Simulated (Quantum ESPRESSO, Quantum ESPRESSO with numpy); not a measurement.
**CsBr: polar coupling, polarons and model mobilities**

Wanted: Fröhlich constants, polaron energies and a first estimate of mobilities in CsBr.

Main program and level: Quantum ESPRESSO 7.5; DFT LDA, scalar-relativistic, plane waves, PseudoDojo norm-conserving pseudopotentials.

The database entry behind the starting cell differs from later determinations by our own check (0.1 to 0.3 % short, probably kX units), so it need not match the best structure at ambient conditions.

### Step 1. Set-up

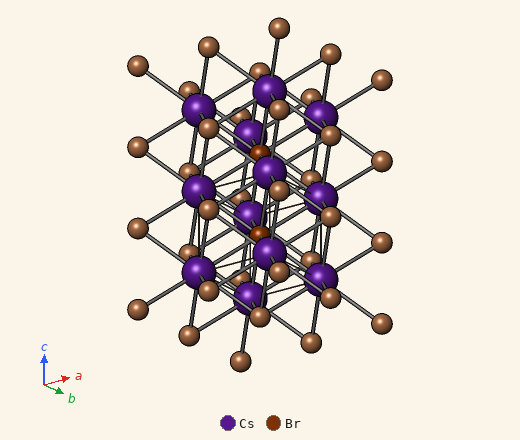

The starting structure, seen from a free direction (caesium purple, bromine brown). 1×1×2 cells are drawn. Some periodic images of atoms are drawn too.

### Step 2. Ground state

The self-consistent density of the unstrained cell, on which its band runs build.

The input, scf.in:

```
&CONTROL
  calculation = 'scf'
  prefix      = 'x'
  outdir      = './tmp'
  pseudo_dir  = './pseudo'
  tprnfor     = .true.
  tstress     = .true.
/
&SYSTEM
  ibrav       = 0
  nat         = 2
  ntyp        = 2
  ecutwfc     = 48.0
  occupations = 'fixed'
  nbnd        = 10
/
&ELECTRONS
  conv_thr         = 1.0d-12
  mixing_beta      = 0.7
  electron_maxstep = 100
/
ATOMIC_SPECIES
 Cs    132.9055  Cs.upf
 Br     79.9040  Br.upf
CELL_PARAMETERS angstrom
     4.286000000    0.000000000    0.000000000
     0.000000000    4.286000000    0.000000000
     0.000000000    0.000000000    4.286000000
ATOMIC_POSITIONS crystal
 Cs     0.000000000   0.000000000   0.000000000
 Br     0.500000000   0.500000000   0.500000000
K_POINTS automatic
 6 6 6 0 0 0
```

On the command line:

```console
OMP_NUM_THREADS=1 mpirun -n 4 pw.x -nk 4 -in scf.in > scf.out
```

Log:

```text
Program PWSCF v.7.5

     This program is part of the open-source Quantum ESPRESSO suite
     for quantum simulation of materials; please cite
         "P. Giannozzi et al., J. Phys.:Condens. Matter 21 395502 (2009);
         "P. Giannozzi et al., J. Phys.:Condens. Matter 29 465901 (2017);
         "P. Giannozzi et al., J. Chem. Phys. 152 154105 (2020);
     in publications or presentations arising from this work. More details at

     Message from routine setup:
[...]
Total force =     0.000000     Total SCF correction =     0.000000

     Computing stress (Cartesian axis) and pressure

          total   stress  (Ry/bohr**3)                   (kbar)     P=      -17.05
  -0.00011588   0.00000000   0.00000000          -17.05        0.00        0.00
   0.00000000  -0.00011588   0.00000000            0.00      -17.05        0.00
   0.00000000   0.00000000  -0.00011588            0.00        0.00      -17.05

     Writing all to output data dir ./tmp/x.save/ :
     XML data file, charge density, pseudopotentials, collected wavefunctions

   JOB DONE.
[key lines of the parts left out:]
!    total energy              =     -78.70811125 Ry
convergence has been achieved in  10 iterations
```

Elapsed: 8.7 s, on 4 MPI ranks of Intel Xeon Platinum 8259CL at 2.50GHz (Skylake/Cascade Lake), shared host; peak memory 0.08 GiB; 33 s of CPU time.

This step gave:

```yaml
free_energy: -1070.8784 eV
energy_per_atom: -535.4392 eV
volume_per_atom: 39.37 Å³
pressure: -1.705 GPa
gap_on_the_ground_state_mesh: 4.134 eV
```

At this level the gap is 4.13 eV on the k-mesh of the self-consistent run, which can miss the band edges.

### Step 3. Effective masses

Central differences along 13 directions give the curvature at each extremum. Two step lengths are used, which the caption names.

The input, bands.in:

```
&CONTROL
  verbosity = 'high'
  calculation = 'bands'
  prefix      = 'x'
  outdir      = './tmp'
  pseudo_dir  = './pseudo'
/
&SYSTEM
  nbnd = 16
  ibrav       = 0
  nat         = 2
  ntyp        = 2
  ecutwfc     = 48.0
  occupations = 'fixed'
/
&ELECTRONS
  diago_full_acc = .true.
  diago_thr_init = 1.0d-9
  conv_thr         = 1.0d-12
  mixing_beta      = 0.7
  electron_maxstep = 100
/
ATOMIC_SPECIES
 Cs    132.9055  Cs.upf
 Br     79.9040  Br.upf
CELL_PARAMETERS angstrom
     4.286000000    0.000000000    0.000000000
     0.000000000    4.286000000    0.000000000
     0.000000000    0.000000000    4.286000000
ATOMIC_POSITIONS crystal
 Cs     0.000000000   0.000000000   0.000000000
 Br     0.500000000   0.500000000   0.500000000
K_POINTS crystal
 212
   0.000000000  0.000000000  0.000000000 1
   0.005457105  0.000000000  0.000000000 1
   0.000000000  0.005457105  0.000000000 1
   0.000000000  0.000000000  0.005457105 1
   0.003858756  0.003858756  0.000000000 1
   0.003858756 -0.003858756  0.000000000 1
   0.003858756  0.000000000  0.003858756 1
   0.003858756  0.000000000 -0.003858756 1
      [... 204 more points cut here ...]
```

On the command line:

```console
OMP_NUM_THREADS=1 mpirun -n 4 pw.x -nk 4 -in bands.in > bands.out
```

Log:

```text
[banner, memory and clock lines left out]
Program PWSCF v.7.5

     Atomic positions and unit cell read from directory:
     ./tmp/x.save/

     Message from routine setup:
     using ibrav=0 with symmetry is DISCOURAGED, use correct ibrav instead

     G-vector sticks info

     bravais-lattice index     =            0
     lattice parameter (alat)  =       8.0994  a.u.
     unit-cell volume          =     531.3163 (a.u.)^3
     number of atoms/cell      =            2
     number of atomic types    =            2
     number of electrons       =        16.00
[...]
k = 0.0055 0.0000 0.0000 (  2945 PWs)   bands (ev):

   -16.9527  -9.6030  -3.4699  -3.4698  -3.4698   2.8327   2.8333   2.8333
[...]
k = 0.0000 0.0055 0.0000 (  2945 PWs)   bands (ev):

[...]
k = 0.0000 0.0000 0.0055 (  2945 PWs)   bands (ev):

[...]
[... levels at further points cut ...]
          k = 0.0315-0.5315-0.5315 (  3002 PWs)   bands (ev):

   -16.8507  -9.5012  -4.0854  -4.0797  -3.2950   2.2268   2.2443   2.8085
     7.8876   8.1697   9.9566   9.9820  13.1799  13.3102  14.2377  14.3493

     XML data file, pseudopotentials, collected wavefunctions
```

The job ended after 73 s (4 MPI ranks; peak memory 0.08 GiB; 4.8 min of CPU time).

This step gave:

- gap: 4.134 eV
- least direct gap at the extrema: 4.134 eV

Principal masses from central differences at 0.008 and 0.03 1/Å; none where several bands meet, where no mass tensor could be fitted or where the gap at the point is too small for a parabola; 0.04 and 0.08 1/Å away from Γ, extrapolated to zero step, since the plane-wave count jumps with k. Band extrema:

```csv
band,point,k1,k2,k3,valleys in the zone,degeneracy,E - E_VBM (eV),direct gap there (eV),m1 (m_e),m2 (m_e),m3 (m_e),DOS mass of one valley (m_e),conductivity mass (m_e),non-parabolicity (1/eV)
conduction,Γ,0,0,0,1,1,4.134,4.134,0.291,0.291,0.291,0.291,0.291,-
conduction,M,0,-0.5,-0.5,3,1,5.005,5.01,0.322,0.647,0.647,0.513,0.484,-
valence,Γ,0,0,0,1,3,0,4.134,-,-,-,-,-,-
valence,M,0,-0.5,-0.5,3,1,-0.005,5.01,0.504,3.62,3.62,1.88,1.18,-
```

The refined gap is 4.134 eV, within a few meV of the value on the ground-state mesh. The valence top is threefold here, which spin–orbit coupling would split.

### Step 4. Deformation potentials

Levels of different cells share no zero. Differences between bands need none; single edges are taken against the potential at the nuclei and a deep semicore band.

This step: DFT LDA, scalar-relativistic, plane waves, PseudoDojo norm-conserving pseudopotentials (Quantum ESPRESSO with numpy post-processing).

This step gave:

- bulk modulus: 11.7 GPa
- conduction volume potential: -2.269 eV, from the deepest semicore band
- valence volume potential: 1.405 eV, from the deepest semicore band
- C11: 26.5 GPa
- C12: 4.2 GPa
- C44: 5.8 GPa
- shear deformation potential b: -1.238 eV (Bir-Pikus, valence band at Γ)
- shear deformation potential d: -0.282 eV (Bir-Pikus, valence band at Γ)
- effective acoustic potentials: 2.27, 2.52 eV, electrons and holes, as the scattering model takes them: the volume part, with a shear part where a uniaxial potential or b and d were obtained; below cubic symmetry the r.m.s. over the strain directions that were run, each counted once
- volume deformation potential of the gap: -3.673 eV, dE_gap/dlnV
- pressure coefficient of the gap: 314.4 meV/GPa

Central differences at +-0.01; hydro per unit volume strain; trig: xy = yz = xz; mean over a degenerate set; potential at the nuclei: smooth potential under a Gaussian of 0.2 Å, mean over atoms; neither reference gives absolute potentials. Deformation, by row:

```csv
strain,band,point,kx (Å⁻¹),ky (Å⁻¹),kz (Å⁻¹),"dE/d(strain), from the electrostatic potential at the nuclei (eV)",the same from the deepest semicore band (eV),lowest branch less the mean (eV),highest branch less the mean (eV)
hydro,conduction,Γ,0,0,0,-3.173,-2.269,-,-
hydro,valence,Γ,0,0,0,0.5,1.405,0,0
zz,conduction,Γ,0,0,0,-3.169,-2.259,-,-
zz,valence,Γ,0,0,0,0.501,1.411,-2.476,1.238
trig,conduction,Γ,0,0,0,0.024,0.026,-,-
trig,valence,Γ,0,0,0,-0.003,-0.001,-0.977,0.489
```

One per cent more volume, by uniform scaling, moves the gap of 4.13 eV by -37 meV.

### Step 5. Linear response at Γ

Polar scattering is set by the two dielectric constants and the longitudinal optical modes, which linear response at the zone centre gives.

This step: DFT LDA, scalar-relativistic, plane waves, PseudoDojo norm-conserving pseudopotentials (Quantum ESPRESSO 7.5).

The input, ph.in:

```
phonons
&INPUTPH
  prefix = 'x'
  outdir = './tmp'
  fildyn = 'g.dyn'
  tr2_ph = 1.0d-16
  epsil  = .true.
/
0.000000000 0.000000000 0.000000000
```

scf.in is that of step 2.

On the command line:

```console
OMP_NUM_THREADS=1 mpirun -n 4 ph.x -nk 4 -in ph.in > ph.out
```

Log:

```text
[banner, memory and clock lines left out]
Program PHONON v.7.5

     ./tmp/x.save/

     IMPORTANT: XC functional enforced from input :
     Exchange-correlation= PW
                           (   1   4   0   0   0   0   0)
     Any further DFT definition will be discarded
     Please, verify this is what you really want

     G-vector sticks info

     Reading collected, re-writing distributed wavefunctions in ./tmp/

     Number and degeneracy of irreps per q-point
       N         xq(1)         xq(2)         xq(3)   N irreps
[...]
freq (    1) =       0.075399 [THz] =       2.515030 [cm-1]
     freq (    2) =       0.075399 [THz] =       2.515030 [cm-1]
     freq (    3) =       0.075399 [THz] =       2.515030 [cm-1]
     freq (    4) =       1.733221 [THz] =      57.814030 [cm-1]
     freq (    5) =       1.733221 [THz] =      57.814030 [cm-1]
     freq (    6) =       1.733221 [THz] =      57.814030 [cm-1]
 **************************************************************************

     Mode symmetry, O_h (m-3m)  point group:

     freq (   1-   3) =          2.5  [cm-1]   --> T_1u G_15  G_4- I
     freq (   4-   6) =         57.8  [cm-1]   --> T_1u G_15  G_4- I
```

The job ended after 83 s (4 MPI ranks; peak memory 0.24 GiB).

This step gave:

* Γ frequencies: 2.52, 2.52, 2.52, 57.81, 57.81, 57.81 cm⁻¹ (negative: imaginary), no sum rule, no LO-TO term
* Γ symmetry: T_1u G_15 G_4- I, T_1u G_15 G_4- I, T_1u G_15 G_4- I, T_1u G_15 G_4- I, T_1u G_15 G_4- I, T_1u G_15 G_4- I

ε∞:

```
3.16 0.00 0.00
0.00 3.16 0.00
0.00 0.00 3.16
```

Born charge (rows field, columns displacement), before the sum rule (e), principal values of the symmetric part by kind of site:

```csv
atom,atoms with these values,low,middle,high,mean
Cs1,1,1.32,1.32,1.32,1.32
Br2,1,-1.32,-1.32,-1.32,-1.32
```

In full for Br2:

```
-1.32  0.00  0.00
 0.00 -1.32  0.00
 0.00  0.00 -1.32
```

Normalised displacements of the dynamical-matrix file; no sum rule. Modes at Γ, with each element's share of the kinetic energy:

```csv
mode,frequency (cm⁻¹),symmetry,Cs %,Br %
1,2.5,T_1u G_15 G_4- I,62,38
2,2.5,T_1u G_15 G_4- I,62,38
3,2.5,T_1u G_15 G_4- I,62,38
4,57.8,T_1u G_15 G_4- I,38,62
5,57.8,T_1u G_15 G_4- I,38,62
6,57.8,T_1u G_15 G_4- I,38,62
```

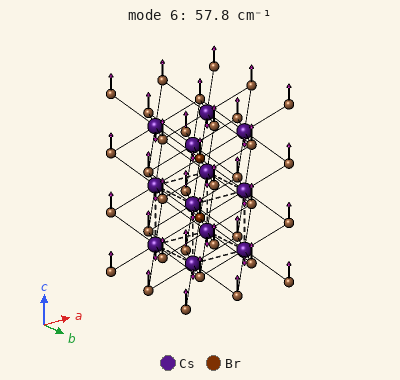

Displacement patterns of mode 6 at Γ; arrows are exaggerated. 1×1×2 cells are drawn. Some periodic images of atoms are drawn too.

### Step 6. dynmat.x

The dynamical matrix is diagonalised with the sum rule, and the modes' dipoles give the ionic part of the static constant.

The input, dynmat.in:

```
&INPUT
  fildyn = 'g.dyn'
  asr    = 'simple'
  fileig = 'dynmat.eig'
  lperm  = .true.
/
```

On the command line:

```console
dynmat.x -in dynmat.in > dynmat.out
```

Log:

```text
[banner, memory and clock lines left out]
Program DYNMAT v.7.5

     Reading Dynamical Matrix from file g.dyn
     ...Force constants read
     ...epsilon and Z* read
     A direction for q was not specified:TO-LO splitting will be absent

     Polarizability (A^3 units)
     multiply by 0.581738 for Clausius-Mossotti correction
        13.514158    0.000000    0.000000
         0.000000   13.514158    0.000000
         0.000000    0.000000   13.514158

     IR activities are in (D/A)^2/amu units

# mode   [cm-1]    [THz]      IR
    1     -0.00   -0.0000    0.0000
    2     -0.00   -0.0000    0.0000
    3     -0.00   -0.0000    0.0000
    4     57.76    1.7315    0.8068
    5     57.76    1.7315    0.8068
    6     57.76    1.7315    0.8068

Electronic dielectric permittivity tensor (relative, adimensional)
[...]
... with zone-center polar mode contributions
[...]
0.000000    9.709254    0.000000
         0.000000    0.000000    9.709254
```

Elapsed: 0.67 s, on 1 thread; peak memory 0.24 GiB.

Numbers from this step:

```
frequencies : 0, 0, 0, 57.76, 57.76, 57.76 cm⁻¹
```

Unit eigenvectors of the mass-weighted matrix after the sum rule; no LO-TO term. Modes at Γ, with each element's share of the kinetic energy:

```csv
mode,frequency (cm⁻¹),symmetry,Cs %,Br %
1,0.0,T_1u G_15 G_4- I,62,38
2,0.0,T_1u G_15 G_4- I,62,38
3,0.0,T_1u G_15 G_4- I,62,38
4,57.8,T_1u G_15 G_4- I,38,62
5,57.8,T_1u G_15 G_4- I,38,62
6,57.8,T_1u G_15 G_4- I,38,62
```

Each mode apart, no LO-TO term. Lines of the infrared spectrum (strongest = 100):

```csv
position (cm⁻¹),lines merged,label,"IR intensity, relative"
58,3,T_1u G_15 G_4- I,100
```

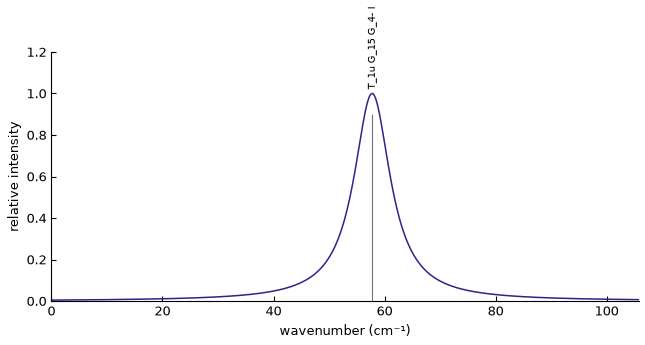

The infrared spectrum, broadened with Lorentzians of width 8 cm⁻¹; bars mark the lines.

ε₀ (ions relaxed, fixed cell):

```
9.71 0.00 0.00
0.00 9.71 0.00
0.00 0.00 9.71
```

### Step 7. Zone-centre modes with the field of longitudinal waves

The input, dynmat.in:

```
&INPUT
  fildyn = 'g.dyn'
  asr    = 'simple'
  fileig = 'dynmat.eig'
  q(1)   = 1.0
  q(2)   = 0.0
  q(3)   = 0.0
/
```

On the command line:

```console
dynmat.x -in dynmat.in > dynmat.out
```

Log:

```text
[banner, memory and clock lines left out]
Program DYNMAT v.7.5

     Reading Dynamical Matrix from file g.dyn
     ...Force constants read
     ...epsilon and Z* read

     Polarizability (A^3 units)
     multiply by 0.581738 for Clausius-Mossotti correction
        13.514158    0.000000    0.000000
         0.000000   13.514158    0.000000
         0.000000    0.000000   13.514158

     IR activities are in (D/A)^2/amu units

# mode   [cm-1]    [THz]      IR
    1     -0.00   -0.0000    0.0000
    2     -0.00   -0.0000    0.0000
    3      0.00    0.0000    0.0000
    4     57.76    1.7315    0.8068
    5     57.76    1.7315    0.8068
    6    101.29    3.0365    0.8068
```

Run time: 0.64 s. Hardware: 1 thread; peak memory 0.24 GiB.

Numbers from this step:

```
frequencies : 0, 0, 0, 57.76, 57.76, 101.3 cm⁻¹
```

### Step 8. Models fed with these numbers

The masses and dielectric data now enter closed formulas: Feynman's polaron for polar coupling.

This step: DFT LDA, scalar-relativistic, plane waves, PseudoDojo norm-conserving pseudopotentials (Quantum ESPRESSO with numpy post-processing).

Numbers from this step:

```
electron hydrogenic level : 42 meV, effective-mass donor or acceptor, conductivity mass and static constant
electron bohr radius      : 17.7 Å
```

Isotropic Froehlich model, one effective LO mode; binding, v, w, mass and radius near 0 K, while the mobility takes v and w at 300 K. Polarons, by row:

```csv
carrier,Froehlich alpha,alpha hw (meV),Feynman binding energy (meV),v,w,model mass v²/w² (band masses),radius (Å),Hellwarth mobility at 300 K (cm²/Vs)
electron,3.79,47.7,50.8,3.58,2.35,2.31,39.3,24.1
hole,13.7,172,286,24.8,1.09,516,3.13,0.095
```

Polar modes alone. Table of electron mobility, Hellwarth polaron by temperature:

```csv
temperature (K),"electron mobility, Hellwarth polaron (cm²/Vs)"
100,42.6
150,32.1
200,28
300,24.1
400,21.9
500,20.4
700,18.2
```

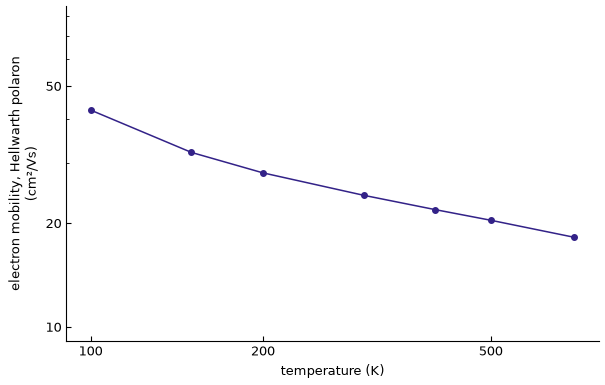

Electron mobility, Hellwarth polaron against temperature.

Polar modes alone. Hole mobility, Hellwarth polaron against temperature:

```csv
temperature (K),"hole mobility, Hellwarth polaron (cm²/Vs)"
100,0.346
150,0.114
200,0.0856
300,0.095
400,0.12
500,0.145
700,0.183
```

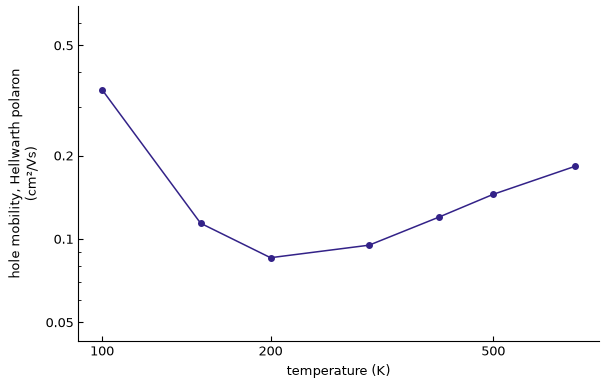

Hole mobility, Hellwarth polaron, plotted against temperature.

Formulas: α = (e²/4πε₀ħ)(1/ε∞ − 1/ε₀)√(m/2ħω) with the density-of-states mass of one valley; Feynman's variational v and w at temperature (Ōsaka), with Hellwarth's mobility on the conductivity mass; acoustic rate ∝ D² kT g(E)/C; Brooks–Herring impurities; elastic rates added at each energy, and the polar term solved with its in-scattering on Rode's ladder of energies E ± ħω; hydrogenic level 13.6 eV · m/ε₀² on the conductivity mass.

The models took:

| Item | Value |
| --- | --- |
| masses from | DFT LDA, scalar-relativistic, plane waves, PseudoDojo norm-conserving pseudopotentials  |
| coupling from | DFT LDA, scalar-relativistic, plane waves, PseudoDojo norm-conserving pseudopotentials  |
| ε∞ | 3.157  |
| ε static | 9.709  |
| LO energy | 12.56 meV, effective (Hellwarth-Biaggio B) |
| longitudinal modulus | 22.2 GPa |
| potential reference | deepest semicore band  |
| electron DOS mass | 0.291 m_e, one valley and band |
| electron conductivity mass | 0.291 m_e |
| electron valleys or bands | 1  |
| hole DOS mass | 3.77 m_e, one valley and band |
| hole conductivity mass | 2.14 m_e |
| hole valleys or bands | 3  |

### Step 9. Outcome

- electron polaron: α = 3.79, binding 50.8 meV, Hellwarth mobility (polar modes) 24.1 cm²/Vs at 300 K
- hole polaron: α = 13.7, binding 286 meV, Hellwarth mobility (polar modes) 0.095 cm²/Vs at 300 K
- electron hydrogenic level: 42 meV, effective-mass donor or acceptor, conductivity mass and static constant
- electron bohr radius: 17.7 Å

What this shows: The electron couples with intermediate strength. The hole couples strongly (α over 6): the continuum model fails near the lattice spacing, and a small polaron is likely. No relaxation-time mobility is given for the electron: its polar coupling is too strong for a scattering picture. No relaxation-time mobility is given for the hole: its polar coupling is too strong for a scattering picture. The continuum model cannot tell whether a carrier traps itself on a few atoms, as holes do in many halides and oxides. The polaron radius of the hole lies under the size of the cell, where the continuum picture fails. These are closed-form models on parabolic, isotropic bands, good for trends. They leave out intervalley, optical deformation and piezoelectric scattering, so where polar coupling is weak the mobilities can be several times too high, for holes up to ten times. Semilocal functionals usually give gaps that are too small, and light masses that are too light along with them. Spin–orbit coupling is left out, which can shift and split bands of the heavier elements.

[Launcher and loader lines and one remark on files are left out of these logs.]

[Logs are printed without paths, hosts, clocks, repeated set-up lines and the standing remarks that a program may print on its own settings, such as how far it seeks lower states.]

[Hosts, paths, dates, database ids (printed as entryN), source tags and the programs' standing remarks are cut or masked in the printed files.]
